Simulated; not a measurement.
# CsNa6: from a guess to a relaxed structure, part 4 of 4

Where does this trial cell of CsNa6 go when cell and atoms are let free?

DFT PBE, scalar-relativistic, plane waves, PAW. The steps go on from the part before.

## (5) Relaxation repeated from the relaxed cell

input.yaml reads:

```yaml
crystal:
  lattice:
    - [7.9772680084, 0.0, 0.0]
    - [0.0, 7.9772680084, 0.0]
    - [0.0, 0.0, 7.9772680084]
  atoms:
    - { symbol: Cs, position: [0.0, 0.0, 0.0] }
    - { symbol: Na, position: [0.8041813773, 0.5, 0.5] }
    - { symbol: Na, position: [0.1958186227, 0.5, 0.5] }
    - { symbol: Na, position: [0.5, 0.5, 0.8041813773] }
    - { symbol: Na, position: [0.5, 0.5, 0.1958186227] }
    - { symbol: Na, position: [0.5, 0.1958186227, 0.5] }
    - { symbol: Na, position: [0.5, 0.8041813773, 0.5] }
basis:
  ecutwfc: 420
kpoints:
  mp_grid: { grid: [6, 6, 6] }
hamiltonian:
  xc: pbe
scf:
  occupations: { method: gaussian, width: 0.1 }
output:
  forces: true
  stress: true
  eigenvalues: true
  write_density: true
  write_potential: true
  elf: true
  volumetric_format: npy
relax:
  adjacent_minimum: "off"
  f_tol: 0.01
  max_steps: 80
  cell: { stress_tol: 0.05 }
```

The run is started by

```console
$ dft run input.yaml --threads 1 --pin off --max-ram 2048MiB --backend cpu --events-out ev --progress --plain --runs-dir out
```

Standard output, shortened:

```text
Warning: RAYON_NUM_THREADS=1 ignored (pool sized by the plan → 1); use --threads N
[...]
Pseudopotentials: kind: paw
Pseudopotential: Cs, paw, valence charge 9, recommended cutoff 420 eV (normal), Cs.paw
Pseudopotential: Na, paw, valence charge 9, recommended cutoff 420 eV (normal), Na.paw
Functional definition: PBE
[...]
Crystal: 7 atoms, lattice volume = 507.648 Å³
[...]
  cell:  # Å, volume = 507.6478 Å³
    - [7.9772680084, 0.0, 0.0]
    - [0.0, 7.9772680084, 0.0]
    - [0.0, 0.0, 7.9772680084]
  atoms:
    - { symbol: Cs, position: [0.0, 0.0, 0.0] }
    - { symbol: Na, position: [0.8041813773, 0.5, 0.5] }
    - { symbol: Na, position: [0.19581862270000003, 0.5, 0.5] }
    - { symbol: Na, position: [0.5, 0.5, 0.8041813773] }
    - { symbol: Na, position: [0.5, 0.5, 0.19581862270000003] }
    - { symbol: Na, position: [0.5, 0.19581862270000003, 0.5] }
    - { symbol: Na, position: [0.5, 0.8041813773, 0.5] }
```

Wall time 23 s (1 thread of Intel Xeon 6975P-C (Granite Rapids), shared host); peak memory 0.78 GiB.

The steps of the relaxation:

```csv
step,energy from step 1 (eV/cell),largest force component (eV/Å),pressure (GPa),volume (Å³)
1,0.0000,0.0092,-0.01,507.65
2,0.0000,0.0092,-0.01,507.65
```

Step 1 is the start. Step 2 repeats the geometry before it on a plane-wave basis chosen anew for that cell, so its energy need not be comparable with the rows above.

|  | before | after | change |
| --- | --- | --- | --- |
| a (Å) | 7.977 | 7.977 | 0.0 % |
| b (Å) | 7.977 | 7.977 | 0.0 % |
| c (Å) | 7.977 | 7.977 | 0.0 % |
| volume (Å³/atom) | 72.52 | 72.52 | 0.0 % |
| shortest distance (Å) | 3.124 | 3.124 | 0.0 % |
| space group (0.01 Å) | Pm-3m | Pm-3m | same |

The run keeps the 48 symmetry operations of the start, so it could not have lowered the symmetry.

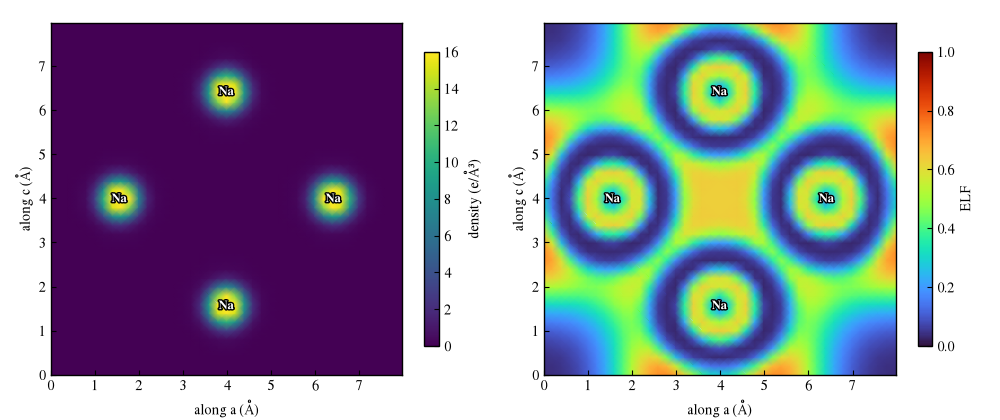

Density (left) and ELF (right) in a lattice plane of the grid's cell (edges 7.98 and 7.98 Å, at 0.500 of the third edge), which holds Na. Only atoms in the plane are labelled; the density scale stops at 16.00 e/Å³. Both are smooth fields of the valence electrons: close to the nuclei they are not physical.

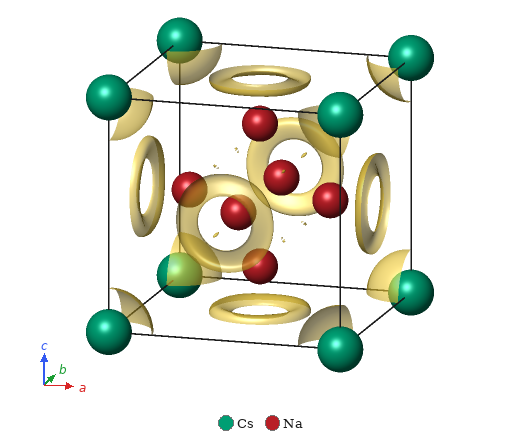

Surface of ELF = 0.67, drawn in one cell.

Maxima of ELF outside the ion cores: 0.73 between the atoms, 2.0 Å from Na.

## (6) What came out

The summary covers parts 1 to 4. Changes of volume or cell count from the first structure of part 1.

| quantity | value |
| --- | --- |
| symmetry at the end (tolerance 0.05 Å) | space group Pm-3m (No. 221) |
| conventional cell | a = 7.977 Å, b = 7.977 Å, c = 7.977 Å, α = 90.00°, β = 90.00°, γ = 90.00° |
| volume | 72.52 Å³/atom |
| energy over the elements | +0.23 eV/atom |
| gap on the mesh | none (metal) |

The space group Pm-3m (No. 221) is kept, and the volume per atom grows by 212.9 % from the first guess. With a positive formation energy it can't be a ground state. No finished test with a distortion of lower symmetry is shown, so the end may be a saddle point.
